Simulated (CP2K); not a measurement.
Consider Ti (slab).

Input

```
&GLOBAL
  PROJECT ti_workfunction
  RUN_TYPE ENERGY_FORCE
  PRINT_LEVEL LOW
&END GLOBAL
&FORCE_EVAL
  METHOD QS
  &DFT
    BASIS_SET_FILE_NAME BASIS_MOLOPT_UZH
    POTENTIAL_FILE_NAME POTENTIAL_UZH
    &MGRID
      CUTOFF 450
      REL_CUTOFF 60
      NGRIDS 4
    &END MGRID
    &QS
      METHOD GPW
      EPS_DEFAULT 1.0E-10
    &END QS
    &KPOINTS
      SCHEME MONKHORST-PACK 9 9 1
      GAMMA_CENTERED T
      SYMMETRY T
      SYMMETRY_BACKEND SPGLIB
    &END KPOINTS
    &SCF
      SCF_GUESS ATOMIC
      EPS_SCF 1.0E-6
      MAX_SCF 100
      ADDED_MOS 36
      CHOLESKY OFF
      EPS_EIGVAL 1.0E-7
      &DIAGONALIZATION ON
        ALGORITHM STANDARD
      &END DIAGONALIZATION
      &MIXING ON
        METHOD BROYDEN_MIXING
        ALPHA 0.2
        BETA 1.5
        NBUFFER 8
      &END MIXING
      &SMEAR ON
        METHOD FERMI_DIRAC
        ELECTRONIC_TEMPERATURE 580.23
      &END SMEAR
    &END SCF
    &XC
      &XC_FUNCTIONAL
        &GGA_X_PBE
        &END GGA_X_PBE
        &GGA_C_PBE
        &END GGA_C_PBE
      &END XC_FUNCTIONAL
    &END XC
    &PRINT
      &KPOINTS ON
      &END KPOINTS
      &MULLIKEN ON
      &END MULLIKEN
      &MO ON
        ENERGIES T
        OCCUPATION_NUMBERS T
        &EACH
          QS_SCF 0
        &END EACH
        ADD_LAST NUMERIC
      &END MO
      &LOWDIN ON
      &END LOWDIN
      &HIRSHFELD ON
        SHAPE_FUNCTION DENSITY
      &END HIRSHFELD
      &E_DENSITY_CUBE ON
        STRIDE 1
      &END E_DENSITY_CUBE
      &V_HARTREE_CUBE ON
        STRIDE 1
      &END V_HARTREE_CUBE
      &ELF_CUBE ON
        STRIDE 1
      &END ELF_CUBE
    &END PRINT
  &END DFT
  &SUBSYS
    &CELL
      ABC 2.8708535316 2.8708535316 25.1500000000
      ALPHA_BETA_GAMMA 90.0000000000 90.0000000000 90.0000000000
      PERIODIC XYZ
    &END CELL
    &COORD
      Ti  1.4354267658 1.4354267658 7.5000000000
      Ti  0.0000000000 0.0000000000 9.5300000000
      Ti  1.4354267658 1.4354267658 11.5600000000
      Ti  0.0000000000 0.0000000000 13.5900000000
      Ti  1.4354267658 1.4354267658 15.6200000000
      Ti  0.0000000000 0.0000000000 17.6500000000
    &END COORD
    &KIND Ti
      BASIS_SET TZVP-MOLOPT-PBE-GTH-q12
      POTENTIAL GTH-PBE-q12
    &END KIND
    &PRINT
      &ATOMIC_COORDINATES ON
      &END ATOMIC_COORDINATES
      &CELL ON
      &END CELL
    &END PRINT
  &END SUBSYS
  &PRINT
    &FORCES ON
    &END FORCES
  &END PRINT
&END FORCE_EVAL
```

Run with:

```sh
OMP_NUM_THREADS=1 mpirun -n 2 cp2k.psmp -i ti_workfunction.inp -o ti_workfunction.out
```

Not relaxed (largest force 0.7 eV/Å).

Computed with Kohn-Sham DFT of a periodic cell, PBE, GTH-PBE with UZH-TZVP basis in CP2K.

> What can the converged valence pseudo-density and electron localisation function tell about the bonding?

Ti–Ti (2.87 Å): ρ at the midpoint is about 0.1 e/Å³; the ELF is about 0.20 at the midpoint: no localised pair shows between them.

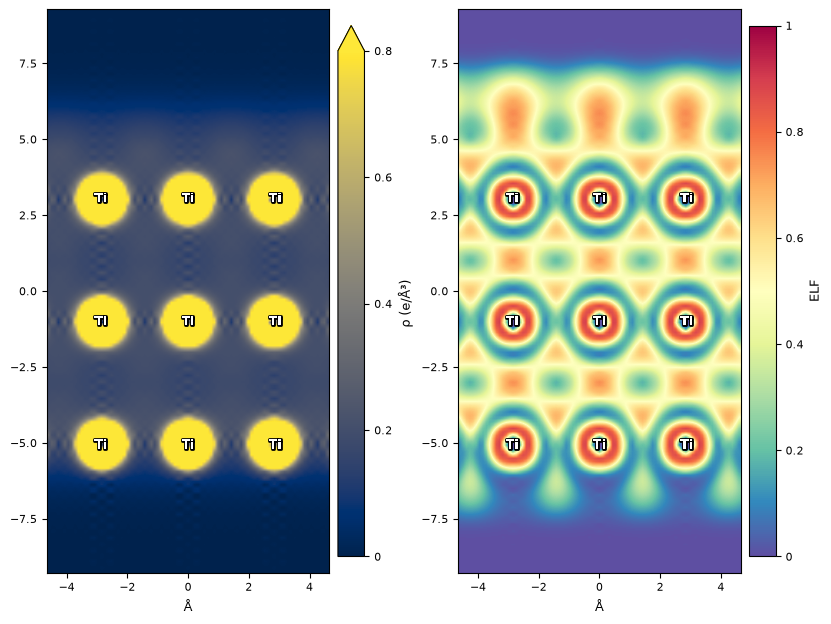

Computed valence pseudo-density and electron localisation function on the (100) plane of the calculation cell, a cut from vacuum to vacuum, in this order. 

In a pseudopotential calculation such maps are meaningful between the atoms, not at the nuclei.

Cost: the CP2K run behind this needed 2.2 min on 2 MPI ranks of Arm Neoverse V1. The host was shared with other jobs.
